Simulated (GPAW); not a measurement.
**A GW run on CdSe (F-43m) in GPAW, with inputs changed**

Aim: change inputs of a GW run on CdSe (F-43m) and see what moves.

Calculated with GPAW 26.7.0; PBE and many-body steps on it, plane waves.

### Step 1. Set-up

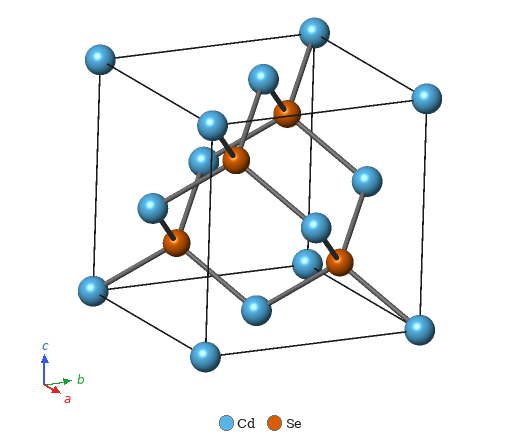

Start, viewed slightly off an axis; cadmium blue, selenium orange. This picture shows the conventional cell, with its axes. Bonds to atoms that aren't drawn are left out. Some periodic images of atoms are drawn too.

As a file:

```
Cd Se
1.0
     0.00000    3.07027    3.07027
     3.07027    0.00000    3.07027
     3.07027    3.07027    0.00000
Cd Se
1 1
Direct
  0.00000 0.00000 0.00000
  0.75000 0.75000 0.75000
```

The cell and positions are those that the Materials Project relaxed with its own functionals (PBE, PBE+U or r2SCAN), kept fixed.

### Step 2. Base

This step: GPAW 26.7.0; G0W0 on PBE, plane waves, PAW.

Now the one-shot GW correction: screening in the RPA, then the self-energy of the levels asked for.

run.py

```python
import json
import numpy as np
from gpaw.mpi import world
from gpaw.response.g0w0 import G0W0

gw = G0W0('full.gpw',
    filename='gw',
    kpts=[0],
    bands=(7, 11),
    ecut=90,
    nbands=112,
    integrate_gamma='WS',
    ppa=True)
gw.calculate()
res = {mode: {k: v for k, v in r.items() if k != 'sigma_eskwn'}
       for mode, r in gw.all_results.items()}

if world.rank == 0:
    with open('result.json', 'w') as f:
        json.dump(res, f, default=lambda x: x.tolist())
```

Command:

```console
$ mpirun -n 4 gpaw python run.py
```

Numbers of over 12 decimals in the logs are rounded to 6 here.

The log of the run:

```text
Using integrator: PointIntegrator
FrequencyGridDescriptor(from 0.000+0.000j to 0.000+27.211j eV, 2 points)
Nonperiodic BCs:  [False False False]
Using integrator: PointIntegrator
FrequencyGridDescriptor(from 0.000+0.000j to 0.000+27.211j eV, 2 points)
Nonperiodic BCs:  [False False False]
  ___  _ _ _
 |   || | | |
 | | || | | |
 |__ ||_____|
 |___|

BZ k-points: Symmetries present (total): 24

  [... matrices ...]
64 k-points: 4 x 4 x 4 Monkhorst-Pack grid + [1/8,1/8,1/8]
8 k-points in the irreducible part of the Brillouin zone
       k-points in crystal coordinates                weights
   0:     0.00000000    0.00000000    0.00000000          1/64
   1:     0.25000000    0.25000000    0.00000000          6/64
   2:     0.25000000    0.25000000    0.25000000          8/64
   3:     0.50000000    0.25000000   -0.25000000          6/64
   4:     0.50000000    0.25000000    0.25000000         12/64
   5:     0.50000000    0.50000000    0.00000000          3/64
   6:     0.50000000    0.50000000    0.25000000         24/64
   7:     0.50000000    0.50000000    0.50000000          4/64

Distributing spins, k-points and bands (1 x 1 x 4) over 4 processes
Number of blocks: 1

Quasi particle states:
k-points (IBZ indices): [0]
Band range: (7, 11)
  [... matrices ...]
Computational parameters:
Plane wave cut-off: 90 eV
Number of bands: 112
Coulomb cutoff: None
Broadening: 0.1 eV

fxc modes: GW
Kernel: RPA
Using Godby-Needs plasmon-pole approximation:
  Fitting energy: i*E0, E0 = 1.000 Hartree
Summing all q:

Calculating screened Coulomb potential
No Coulomb truncation
FrequencyGridDescriptor(from 0.000+0.000j to 0.000+27.211j eV, 2 points)
Removing empty qpoint cache files...

Calculating chi0 body with:
    Ground state adapter containing:
    Number of spins: 1
    Number of kpoints: 64
    Number of irreducible kpoints: 8
    Number of completely occupied states: 9
    Number of partially occupied states: 9
    Occupied states memory: 1.8984375 M / cpu

    Linear response parametrization:
    q_c: [0.0, 0.0, 0.0]
    Number of frequency points: 2
    Planewave cutoff: 90.0
    Number of bands: 112
    Number of planewaves: 113
    Broadening (eta): 1e-06
    comm.size: 4
    kncomm.size: 4
    blockcomm.size: 1

    Memory estimate of potentially large arrays:
        chi0_wGG: 0.389679 M / cpu
Integrating chi0 body.

Symmetries of q_c:
    Direct symmetries (Uq -> q): 24
    Indirect symmetries (TUq -> q): 24
In total 48 allowed symmetries.

  [... matrices ...]
8 groups of equivalent kpoints. 87.5% reduction.

Integral kind: response function
Integrating chi0 head and wings.

Symmetries of q_c:
    Direct symmetries (Uq -> q): 24
    Indirect symmetries (TUq -> q): 24
In total 48 allowed symmetries.

  [... matrices ...]
8 groups of equivalent kpoints. 87.5% reduction.

Integral kind: response function wings

Calculating chi0 body with:
    Ground state adapter containing:
    Number of spins: 1
    Number of kpoints: 64
    Number of irreducible kpoints: 8
    Number of completely occupied states: 9
    Number of partially occupied states: 9
    Occupied states memory: 1.8984375 M / cpu

    Linear response parametrization:
[... the further q-points ...]

Results:
f:      Occupation numbers
eps:     KS-eigenvalues [eV]
vxc:     KS vxc [eV]
exx:     Exact exchange [eV]
sigma:   Self-energies [eV]
dsigma:  Self-energy derivatives
Z:       Renormalization factors
qp:      QP-energies [eV]

k-point 0 (0): (0.000, 0.000, 0.000)                GW
band       f     eps     vxc     exx   sigma  dsigma       Z      qp
                                                                   GW
   7   1.000   3.338 -17.244 -19.780   1.992  -0.273   0.786   2.910
   8   1.000   3.338 -17.244 -19.780   1.992  -0.273   0.786   2.910
   9   0.000   3.880 -12.616  -8.985  -3.317  -0.239   0.807   4.134
  10   0.000   9.246 -11.024  -6.476  -4.207  -0.248   0.801   9.520
```

Wall time 29 s (4 MPI ranks of Intel Xeon 6975P-C (Granite Rapids), shared host); peak memory 1.3 GiB.

This step gave:

| Quantity | Value |
| --- | --- |
| G0W0 gap on the points computed | 1.224 eV |
| least direct G0W0 gap on the computed points | 1.224 eV |
| Z at the valence top | 0.7855 |
| Z at the conduction bottom | 0.8074 |
| starting gap on the mesh | 0.5427 eV |
| k of the valence top | 0, 0, 0 |
| k of the conduction bottom | 0, 0, 0 |

The gap on the mesh goes from 0.54 eV to 1.22 eV, a correction of +0.68 eV.

### Step 3. Fit frequency of the plasmon pole

run.py, as its differences from that of step 2:

```diff
@@ -9,6 +9,7 @@
     bands=(7, 11),
-    ecut=90,
-    nbands=112,
+    ecut=120,
+    nbands=172,
     integrate_gamma='WS',
-    ppa=True)
+    ppa=True,
+    E0=50.0)
 gw.calculate()
```

Command:

```console
$ mpirun -n 4 gpaw python run.py
```

The log of the run:

```text
Using integrator: PointIntegrator
FrequencyGridDescriptor(from 0.000+0.000j to 0.000+50.000j eV, 2 points)
Nonperiodic BCs:  [False False False]
Using integrator: PointIntegrator
FrequencyGridDescriptor(from 0.000+0.000j to 0.000+50.000j eV, 2 points)
Nonperiodic BCs:  [False False False]
  ___  _ _ _
 |   || | | |
 | | || | | |
 |__ ||_____|
 |___|

BZ k-points: Symmetries present (total): 24

  [... matrices ...]
64 k-points: 4 x 4 x 4 Monkhorst-Pack grid + [1/8,1/8,1/8]
8 k-points in the irreducible part of the Brillouin zone
       k-points in crystal coordinates                weights
   0:     0.00000000    0.00000000    0.00000000          1/64
   1:     0.25000000    0.25000000    0.00000000          6/64
   2:     0.25000000    0.25000000    0.25000000          8/64
[...]
6:     0.50000000    0.50000000    0.25000000         24/64
   7:     0.50000000    0.50000000    0.50000000          4/64

Distributing spins, k-points and bands (1 x 1 x 4) over 4 processes
Number of blocks: 1

Quasi particle states:
k-points (IBZ indices): [0]
Band range: (7, 11)
  [... matrices ...]
Computational parameters:
Plane wave cut-off: 120 eV
Number of bands: 172
Coulomb cutoff: None
Broadening: 0.1 eV

fxc modes: GW
Kernel: RPA
Using Godby-Needs plasmon-pole approximation:
  Fitting energy: i*E0, E0 = 1.837 Hartree
Summing all q:

Calculating screened Coulomb potential
No Coulomb truncation
FrequencyGridDescriptor(from 0.000+0.000j to 0.000+50.000j eV, 2 points)
Removing empty qpoint cache files...

Calculating chi0 body with:
    Ground state adapter containing:
    Number of spins: 1
    Number of kpoints: 64
    Number of irreducible kpoints: 8
    Number of completely occupied states: 9
    Number of partially occupied states: 9
    Occupied states memory: 1.8984375 M / cpu

    Linear response parametrization:
    q_c: [0.0, 0.0, 0.0]
    Number of frequency points: 2
    Planewave cutoff: 120.0
    Number of bands: 172
    Number of planewaves: 169
    Broadening (eta): 1e-06
    comm.size: 4
    kncomm.size: 4
    blockcomm.size: 1

    Memory estimate of potentially large arrays:
        chi0_wGG: 0.871613 M / cpu
Integrating chi0 body.

Symmetries of q_c:
    Direct symmetries (Uq -> q): 24
    Indirect symmetries (TUq -> q): 24
In total 48 allowed symmetries.

  [... matrices ...]
8 groups of equivalent kpoints. 87.5% reduction.

Integral kind: response function
Integrating chi0 head and wings.

Symmetries of q_c:
    Direct symmetries (Uq -> q): 24
    Indirect symmetries (TUq -> q): 24
In total 48 allowed symmetries.

  [... matrices ...]
8 groups of equivalent kpoints. 87.5% reduction.

Integral kind: response function wings

Calculating chi0 body with:
    Ground state adapter containing:
    Number of spins: 1
    Number of kpoints: 64
    Number of irreducible kpoints: 8
    Number of completely occupied states: 9
    Number of partially occupied states: 9
    Occupied states memory: 1.8984375 M / cpu

    Linear response parametrization:
[... the further q-points ...]

Results:
f:      Occupation numbers
eps:     KS-eigenvalues [eV]
vxc:     KS vxc [eV]
exx:     Exact exchange [eV]
sigma:   Self-energies [eV]
dsigma:  Self-energy derivatives
Z:       Renormalization factors
qp:      QP-energies [eV]

k-point 0 (0): (0.000, 0.000, 0.000)                GW
band       f     eps     vxc     exx   sigma  dsigma       Z      qp
                                                                   GW
   7   1.000   3.338 -17.244 -19.780   1.741  -0.251   0.799   2.702
   8   1.000   3.338 -17.244 -19.780   1.741  -0.251   0.799   2.702
   9   0.000   3.880 -12.616  -8.985  -3.504  -0.220   0.819   3.984
  10   0.000   9.246 -11.024  -6.476  -4.395  -0.229   0.814   9.371
```

Wall time 49 s (4 MPI ranks); peak memory 1.3 GiB.

Numbers from this step:

```yaml
g0w0_gap_on_the_points_computed: 1.282 eV
least_direct_g0w0_gap_on_the_computed_points: 1.282 eV
z_at_the_valence_top: 0.7991
z_at_the_conduction_bottom: 0.8195
starting_gap_on_the_mesh: 0.5427 eV
k_of_the_valence_top: 0, 0, 0
k_of_the_conduction_bottom: 0, 0, 0
```

Against G0W0 in GPAW (4×4×4 mesh, 112 bands, screening to 90 eV, Godby-Needs plasmon pole), the gap moves by +0.058 eV.

### Step 4. No empty band in the sums

run.py, as its differences from that of step 3:

```diff
@@ -10,6 +10,5 @@
     ecut=120,
-    nbands=172,
+    nbands=9,
     integrate_gamma='WS',
-    ppa=True,
-    E0=50.0)
+    ppa=True)
 gw.calculate()
```

Command:

```console
$ mpirun -n 4 gpaw python run.py
```

The log of the run:

```text
Using integrator: PointIntegrator
FrequencyGridDescriptor(from 0.000+0.000j to 0.000+27.211j eV, 2 points)
Nonperiodic BCs:  [False False False]
Using integrator: PointIntegrator
FrequencyGridDescriptor(from 0.000+0.000j to 0.000+27.211j eV, 2 points)
Nonperiodic BCs:  [False False False]
  ___  _ _ _
 |   || | | |
 | | || | | |
 |__ ||_____|
 |___|

BZ k-points: Symmetries present (total): 24

  [... matrices ...]
64 k-points: 4 x 4 x 4 Monkhorst-Pack grid + [1/8,1/8,1/8]
8 k-points in the irreducible part of the Brillouin zone
       k-points in crystal coordinates                weights
   0:     0.00000000    0.00000000    0.00000000          1/64
   1:     0.25000000    0.25000000    0.00000000          6/64
   2:     0.25000000    0.25000000    0.25000000          8/64
[...]
6:     0.50000000    0.50000000    0.25000000         24/64
   7:     0.50000000    0.50000000    0.50000000          4/64

Distributing spins, k-points and bands (1 x 1 x 4) over 4 processes
Number of blocks: 1

Quasi particle states:
k-points (IBZ indices): [0]
Band range: (7, 11)
  [... matrices ...]
Computational parameters:
Plane wave cut-off: 120 eV
Number of bands: 9
Coulomb cutoff: None
Broadening: 0.1 eV

fxc modes: GW
Kernel: RPA
Using Godby-Needs plasmon-pole approximation:
  Fitting energy: i*E0, E0 = 1.000 Hartree
Summing all q:

Calculating screened Coulomb potential
No Coulomb truncation
FrequencyGridDescriptor(from 0.000+0.000j to 0.000+27.211j eV, 2 points)
Removing empty qpoint cache files...

Calculating chi0 body with:
    Ground state adapter containing:
    Number of spins: 1
    Number of kpoints: 64
    Number of irreducible kpoints: 8
    Number of completely occupied states: 9
    Number of partially occupied states: 9
    Occupied states memory: 1.8984375 M / cpu

    Linear response parametrization:
    q_c: [0.0, 0.0, 0.0]
    Number of frequency points: 2
    Planewave cutoff: 120.0
    Number of bands: 9
    Number of planewaves: 169
    Broadening (eta): 1e-06
    comm.size: 4
    kncomm.size: 4
    blockcomm.size: 1

    Memory estimate of potentially large arrays:
        chi0_wGG: 0.871613 M / cpu
Integrating chi0 body.

Symmetries of q_c:
    Direct symmetries (Uq -> q): 24
    Indirect symmetries (TUq -> q): 24
In total 48 allowed symmetries.

  [... matrices ...]
8 groups of equivalent kpoints. 87.5% reduction.

Integral kind: response function
Integrating chi0 head and wings.

Symmetries of q_c:
    Direct symmetries (Uq -> q): 24
    Indirect symmetries (TUq -> q): 24
In total 48 allowed symmetries.

  [... matrices ...]
8 groups of equivalent kpoints. 87.5% reduction.

Integral kind: response function wings

Calculating chi0 body with:
    Ground state adapter containing:
    Number of spins: 1
    Number of kpoints: 64
    Number of irreducible kpoints: 8
    Number of completely occupied states: 9
    Number of partially occupied states: 9
    Occupied states memory: 1.8984375 M / cpu

    Linear response parametrization:
[... the further q-points ...]

Results:
f:      Occupation numbers
eps:     KS-eigenvalues [eV]
vxc:     KS vxc [eV]
exx:     Exact exchange [eV]
sigma:   Self-energies [eV]
dsigma:  Self-energy derivatives
Z:       Renormalization factors
qp:      QP-energies [eV]

k-point 0 (0): (0.000, 0.000, 0.000)                GW
band       f     eps     vxc     exx   sigma  dsigma       Z      qp
                                                                   GW
   7   1.000   3.338 -17.244 -19.780     nan     nan     nan     nan
   8   1.000   3.338 -17.244 -19.780     nan     nan     nan     nan
   9   0.000   3.880 -12.616  -8.985     nan     nan     nan     nan
  10   0.000   9.246 -11.024  -6.476     nan     nan     nan     nan
```

The job ended after 12 s (4 MPI ranks; peak memory 1.1 GiB; 48 s of CPU time).

The run ended normally, though the input holds a fault or crude settings.

The fault put into this input: no empty band in the sums.

### Step 5. The runs together

Times are wall times on 4 MPI ranks of Intel Xeon 6975P-C (Granite Rapids), shared host, good to a factor of about two.

```
                              run   mesh  bands  screening cutoff (eV)  DFT gap (eV)  gap on the mesh (eV)  direct (eV)  time
                             base  4×4×4    112                     90         0.543                 1.224        1.224  29 s
fit frequency of the plasmon pole  4×4×4    172                    120         0.543                 1.282        1.282  49 s
```

### Step 6. Summary of results

| Quantity | Value |
| --- | --- |
| base | 1.224 eV |
| fit frequency of the plasmon pole | 1.282 eV |
| known limits | not at the basis limit; no spin-orbit coupling; coarse k mesh |

What this shows: Fit frequency of the plasmon pole: +0.058 eV against base (keys changed: ecut_chi, nbands and E0; the shift is their joint effect). Bands and cutoff are finite, so the gap is not at the basis limit. The miss can reach some tenths of an eV and take either sign; the mesh is an error of its own. These stock PAW sets were not made for GW; the filled d or f shell of Se lies in the frozen core, which bears on start and correction. In the G0W0 runs levels were corrected at 1 k point alone, so a gap called «on the mesh» is the least over those, and an edge elsewhere would be missed. The 4×4×4 mesh is coarse for this cell, which bears on the long-range parts of exchange and screening. The many-body steps are scalar-relativistic: spin-orbit coupling is not in them.

[Paths, hosts, dates, memory and timing lines, banners, echoed tables and standing remarks are left out of the program output.]

[Logs are printed without paths, hosts, clocks, repeated set-up lines and the standing remarks that a program may print on its own settings, such as how far it seeks lower states.]

[Runs of the session that timed out or met a known fault of the program may be left out.]

[Hosts, paths, dates, database ids (printed as entryN), source tags and the programs' standing remarks are cut or masked in the printed files.]
